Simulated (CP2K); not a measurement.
# HF/3-21G run of NH3 (ammonia)

What is the vertical singlet–triplet gap of NH3 (ammonia) at HF/3-21G? 

The results are computed with CP2K 2026.2.

5 further runs of the same task are left out: 2 that didn't finish, 3 set aside as unsound or not needed.

**Measured values to compare with.**

NIST CCCBDB quotes, for the gas: dipole moment 1.47 D.

The results are compared with them further down.

**1. Starting point**

The species is NH3 (4 atoms), meant as a singlet with charge 0. As SMILES, `N`. Geometry: relaxed at PBE0-D4/def2-TZVP.

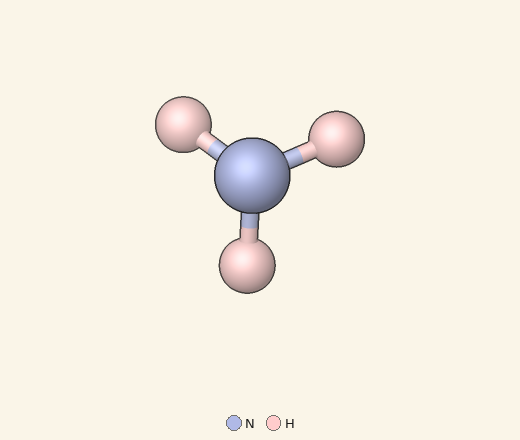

Viewed from a chosen angle; nitrogen light blue, hydrogen pink.

**2. A single-point energy at HF/3-21G**

The input, gas.inp:

```
&GLOBAL
  PROJECT gas
  RUN_TYPE ENERGY
  PRINT_LEVEL MEDIUM
&END GLOBAL

&FORCE_EVAL
  METHOD QS
  &DFT
    BASIS_SET_FILE_NAME ./3_21g.basis
    POTENTIAL_FILE_NAME POTENTIAL
    &QS
      METHOD GAPW
      EPS_DEFAULT 1.0E-10
    &END QS
    &MGRID
      CUTOFF 280
      REL_CUTOFF 50
      NGRIDS 4
    &END MGRID
    &POISSON
      PERIODIC NONE
      POISSON_SOLVER MULTIPOLE
    &END POISSON
    &SCF
      SCF_GUESS ATOMIC
      EPS_SCF 1.0E-07
      MAX_SCF 150
      ADDED_MOS 10
      &DIAGONALIZATION
        ALGORITHM STANDARD
      &END DIAGONALIZATION
      &MIXING
        METHOD DIRECT_P_MIXING
        ALPHA 0.4
      &END MIXING
    &END SCF
    &XC
      &XC_FUNCTIONAL NONE
      &END XC_FUNCTIONAL
      &HF
        FRACTION 1
        &SCREENING
          EPS_SCHWARZ 1.0E-10
        &END SCREENING
        &MEMORY
          MAX_MEMORY 1050
        &END MEMORY
      &END HF
    &END XC
    &PRINT
      &MOMENTS
        PERIODIC F
        REFERENCE COM
        MAX_MOMENT 1
      &END MOMENTS
      &MO ON
        ENERGIES T
        OCCUPATION_NUMBERS T
        NDIGITS 6
        &EACH
          QS_SCF 0
        &END EACH
        ADD_LAST NUMERIC
      &END MO
      &LOWDIN ON
      &END LOWDIN
      &HIRSHFELD OFF
      &END HIRSHFELD
    &END PRINT
  &END DFT
  &SUBSYS
    &CELL
      ABC 8.4 7.7 8.5
      PERIODIC NONE
    &END CELL
    &COORD
      N      4.328595     4.073300     4.356940
      H      4.888975     3.522010     4.995190
      H      3.511025     3.521890     4.127100
      H      4.865425     4.178110     3.504810
    &END COORD
    &KIND N
      BASIS_SET 3-21G
      POTENTIAL ALL
      LEBEDEV_GRID 194
      RADIAL_GRID 100
    &END KIND
    &KIND H
      BASIS_SET 3-21G
      POTENTIAL ALL
      LEBEDEV_GRID 194
      RADIAL_GRID 100
    &END KIND
  &END SUBSYS
&END FORCE_EVAL
```

Command:

```sh
OMP_NUM_THREADS=1 cp2k.psmp -i gas.inp > gas.out 2>&1
```

What it wrote:

```text
CP2K| version string:                                       CP2K version 2026.2
[...]
 GLOBAL| Method name                                                        CP2K
[...]
 GLOBAL| Run type                                                         ENERGY
[...]
 DFT| Spin restricted Kohn-Sham (RKS) calculation                            RKS
 DFT| Multiplicity                                                             1
[...]
 DFT| Charge                                                                   0
[...]
 QS| Method:                                                                GAPW
[...]
 QS| Density cutoff [a.u.]:                                                140.0
[...]
 QS| Relative density cutoff [a.u.]:                                        25.0
[...]
                             - Atoms:                                          4
[...]
                             - Spherical basis functions:                     15
[...]
 Number of electrons:                                                         10
[...]
     1 P_Mix/Diag. 0.40E+00    0.2     0.48714861       -55.9634378551 -5.60E+01
[...]
    13 DIIS/Diag.  0.38E-07    0.1     0.00000007       -55.8705616867 -4.90E-13
  *** SCF run converged in    13 steps ***
[...]
  Overlap energy of the core charge distribution:               0.00000057765127
  Self energy of the core charge distribution:                -52.03099861979277
  Core Hamiltonian energy:                                     -5.56735412857279
  Hartree energy:                                              17.70424382274934
  Exchange-correlation energy:                                  0.00000000000000
  Hartree-Fock Exchange energy:                                -7.66973294178355
[...]
                     Mulliken Population Analysis
 #  Atom  Element  Kind  Atomic population                           Net charge
       1     N        1          7.839534                             -0.839534
       2     H        2          0.720111                              0.279889
       3     H        2          0.720192                              0.279808
       4     H        2          0.720164                              0.279836
 # Total charge                             10.000000                 -0.000000
[...]
  Dipole moment [Debye]
    X=  0.5346423E+00 Y= -0.1907401E+01 Z= -0.8478903E+00  Total=      2.1547480
 ENERGY| Total FORCE_EVAL ( QS ) energy [hartree]            -55.870561686733794
[...]
```

Run time: 2.6 s. Hardware: 1 thread of Arm Neoverse V1, shared host; peak memory 0.36 GiB.

**3. The triplet, same level**

The input, run.inp:

```
&GLOBAL
 PROJECT_NAME run
 RUN_TYPE ENERGY
 PRINT_LEVEL MEDIUM
&END

&FORCE_EVAL
 METHOD QUICKSTEP
 &DFT
  BASIS_SET_FILE_NAME ./3_21g.basis
  POTENTIAL_FILE_NAME POTENTIAL
  CHARGE 0
  MULTIPLICITY 3
  SPIN_POLARIZED T
  &QS
   METHOD GAPW
   EPS_DEFAULT 1.0E-10
  &END
  &MGRID
   CUTOFF 280
   REL_CUTOFF 50
   NGRIDS 4
  &END
  &POISSON
   PERIODIC NONE
   POISSON_SOLVER MULTIPOLE
  &END
  &SCF
   SCF_GUESS ATOMIC
   EPS_SCF 1.0E-06
   MAX_SCF 30
   &OT ON
    MINIMIZER DIIS
    PRECONDITIONER FULL_SINGLE_INVERSE
   &END
   &OUTER_SCF
    EPS_SCF 1.0E-06
    MAX_SCF 5
   &END
  &END
  &XC
   &XC_FUNCTIONAL NONE
   &END
   &HF
    FRACTION 1
    &SCREENING
     EPS_SCHWARZ 1.0E-10
     SCREEN_ON_INITIAL_P F
    &END
    &INTERACTION_POTENTIAL
     POTENTIAL_TYPE COULOMB
    &END
    &MEMORY
     MAX_MEMORY 1050
    &END
   &END
  &END
  &PRINT
   &MOMENTS
    PERIODIC F
    REFERENCE COM
    MAX_MOMENT 1
   &END
   &MO_CUBES
    NLUMO 1
    NHOMO -1
    WRITE_CUBE F
   &END
   &LOWDIN ON
   &END
   &HIRSHFELD OFF
   &END
  &END
 &END
 &SUBSYS
  &CELL
   ABC [angstrom] 8.4 7.7 8.5
   PERIODIC NONE
  &END
  &COORD
   UNIT bohr
   N     -0.1321108     0.4714300     0.2096273
   H      0.9268540    -0.5703571     1.4157450
   H     -1.6770941    -0.5705839    -0.2247073
   H      0.8823509     0.6694922    -1.4006650
  &END
  &TOPOLOGY
   &CENTER_COORDINATES
   &END
  &END
  &KIND N
   BASIS_SET 3-21G
   POTENTIAL ALL
   LEBEDEV_GRID 194
   RADIAL_GRID 100
  &END
  &KIND H
   BASIS_SET 3-21G
   POTENTIAL ALL
   LEBEDEV_GRID 194
   RADIAL_GRID 100
  &END
 &END
&END
```

Command:

```sh
OMP_NUM_THREADS=1 cp2k.psmp -i run.inp -o run.out
```

What it wrote:

```text
CP2K| version string:                                       CP2K version 2026.2
[...]
 GLOBAL| Method name                                                        CP2K
[...]
 GLOBAL| Run type                                                         ENERGY
[...]
 DFT| Spin unrestricted (spin-polarized) Kohn-Sham calculation               UKS
 DFT| Multiplicity                                                             3
[...]
 DFT| Charge                                                                   0
[...]
 QS| Method:                                                                GAPW
[...]
 QS| Density cutoff [a.u.]:                                                140.0
[...]
 QS| Relative density cutoff [a.u.]:                                        25.0
[...]
                             - Atoms:                                          4
[...]
                             - Spherical basis functions:                     15
[...]
 Number of electrons:                                                          6
[...]
     1 OT DIIS     0.80E-01    0.2     0.90014463       -52.4716746603 -5.25E+01
[...]
    15 OT DIIS     0.80E-01    0.2     0.00000094       -55.6007729778 -2.09E-10
  *** SCF run converged in    15 steps ***
[...]
  Overlap energy of the core charge distribution:               0.00000057765149
  Self energy of the core charge distribution:                -52.03099861979277
  Core Hamiltonian energy:                                     -5.46139846837775
  Hartree energy:                                              17.85911838955663
  Exchange-correlation energy:                                  0.00000000000000
  Hartree-Fock Exchange energy:                                -7.58717333640514
[...]
                     Mulliken Population Analysis
 #  Atom  Element  Kind  Atomic population (alpha,beta) Net charge  Spin moment
       1     N        1         4.130265     3.137013    -0.267278     0.993252
       2     H        2         0.623179     0.287670     0.089150     0.335509
       3     H        2         0.623074     0.287676     0.089250     0.335397
       4     H        2         0.623482     0.287640     0.088878     0.335842
 # Total charge and spin        6.000000     4.000000     0.000000     2.000000
[...]
  Dipole moment [Debye]
    X= -0.6936166E-01 Y=  0.2421088E+00 Z=  0.1092037E+00  Total=      0.2745053
[...]
 HOMO - LUMO gap [eV] :   19.743673
 ENERGY| Total FORCE_EVAL ( QS ) energy [hartree]            -55.600772977812220
[...]
```

It took 25 s on 1 thread of Arm Neoverse V1, shared host; peak memory 0.38 GiB.

**4. Outcome**

At HF/3-21G:

| quantity | value |
| --- | --- |
| singlet: total energy | -55.87056 Eh |
| singlet: dipole moment | 2.15 D |
| singlet: HOMO energy | -10.97 eV |
| singlet: LUMO energy | 7.31 eV |
| singlet: HOMO–LUMO gap | 18.28 eV |
| triplet: total energy | -55.60077 Eh |
| triplet: dipole moment | 0.27 D |
| triplet: HOMO energy (highest over α and β) | -1.81 eV |
| triplet: LUMO energy (lowest over α and β) | 1.45 eV |
| triplet: ⟨S²⟩ | 2.002 |
| vertical energy of the triplet above the singlet | 7.341 eV |

**Reading.** At this shape the triplet lies 7.34 eV (169 kcal/mol) above the singlet. At HF/3-21G: Experiment gives 1.47 D for the dipole moment (NIST CCCBDB), so the computed value is 0.68 D (47 %) too high.
